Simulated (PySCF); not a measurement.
# ClF (chlorine monofluoride): CAM-B3LYP/cc-pVTZ

Aim: the energy change on altering one bond length of ClF (chlorine monofluoride) at CAM-B3LYP/cc-pVTZ, from 2 runs. Input form: a Python script.

Program for the calculation: PySCF 2.14.0.

2 further runs of the same task are left out: 2 set aside as unsound or not needed.

**The experiment to reproduce.**

NIST CCCBDB quotes, for the gas: dipole moment 0.88 D.

The results are compared with them further down.

## 1. Starting point

The species is ClF (2 atoms), meant as a singlet with charge 0. SMILES: `FCl`. The coordinates come from a PBE0-D4/def2-TZVP relaxation.

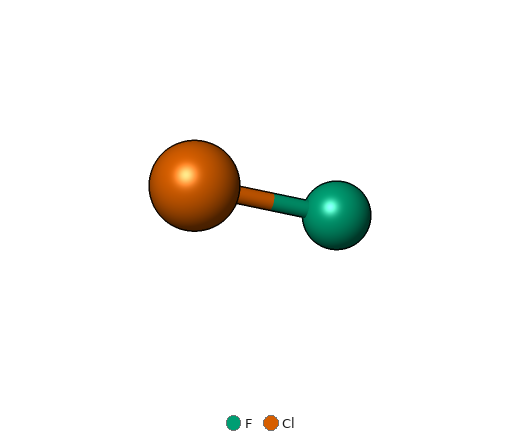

The structure, seen from a chosen angle (fluorine teal, chlorine orange).

## 2. A single-point energy at CAM-B3LYP/cc-pVTZ

run.py reads:

```python
from pyscf import gto, dft

mol = gto.M(
    atom='''
F      0.000000     0.000000     0.059130
Cl     0.000000     0.000000     3.119862
''',
    basis='cc-pvtz',
    unit='bohr',
    max_memory=1860,
    verbose=3,
)

mf = dft.RKS(mol, xc='cam-b3lyp')
mf.grids.level = 5
mf.conv_tol = 1e-10
mf.kernel()
if not mf.converged:
    mf = mf.newton().run(mf.mo_coeff, mf.mo_occ)

e_final = mf.e_tot
print(f'total energy: {e_final:.8f} hartree')
```

Command:

```
$ OMP_NUM_THREADS=1 python run.py
```

Output:

```text
converged SCF energy = -560.007965087983
total energy: -560.00796509 hartree
```

Run time: 5.4 s. Hardware: 1 thread of Arm Neoverse V2, shared host; peak memory 0.3 GiB.

## 3. The distorted shape at the same level

input.py reads:

```python
from pyscf import gto, dft

mol = gto.M(
    atom='''
F    0.000000   0.000000  -0.454640
Cl   0.000000   0.000000   1.650960
''',
    verbose=3,
    spin=0,
    max_memory=1860,
    basis='cc-pvtz',
)

mf = dft.RKS(mol, xc='cam-b3lyp')
mf.conv_tol = 1e-10
mf.grids.level = 5
mf.kernel()
if not mf.converged:
    mf = mf.newton().run(mf.mo_coeff, mf.mo_occ)

e_tot = mf.e_tot
print('E(%s) = %.9f' % ('CAM-B3LYP', e_tot))
```

Command:

```
$ OMP_NUM_THREADS=1 python input.py
```

Output:

```text
converged SCF energy = -559.947679521926
E(CAM-B3LYP) = -559.947679522
```

Wall time 5.4 s (1 thread of Arm Neoverse V2, shared host); peak memory 0.3 GiB.

## 4. What came out

Level: CAM-B3LYP/cc-pVTZ.

```
                                                          quantity          value
                                         first shape: total energy  -560.00797 Eh
                                        first shape: dipole moment         0.96 D
                                          first shape: HOMO energy      -10.83 eV
                                          first shape: LUMO energy       -1.57 eV
                                        first shape: HOMO–LUMO gap        9.26 eV
                                     distorted shape: total energy  -559.94768 Eh
                                    distorted shape: dipole moment         1.90 D
                                      distorted shape: HOMO energy      -11.94 eV
                                      distorted shape: LUMO energy       -5.52 eV
                                    distorted shape: HOMO–LUMO gap        6.42 eV
energy change with the F1–Cl2 bond stretched from 1.620 to 2.106 Å       1.640 eV
```

What this shows: With the F1–Cl2 bond stretched from 1.620 to 2.106 Å the energy rises by 1.64 eV (158 kJ/mol). The first shape isn't relaxed at this level, so the change isn't measured from a minimum. Experiment gives 0.88 D for the dipole moment (NIST CCCBDB), so the computed value is 0.08 D (10 %) too high.
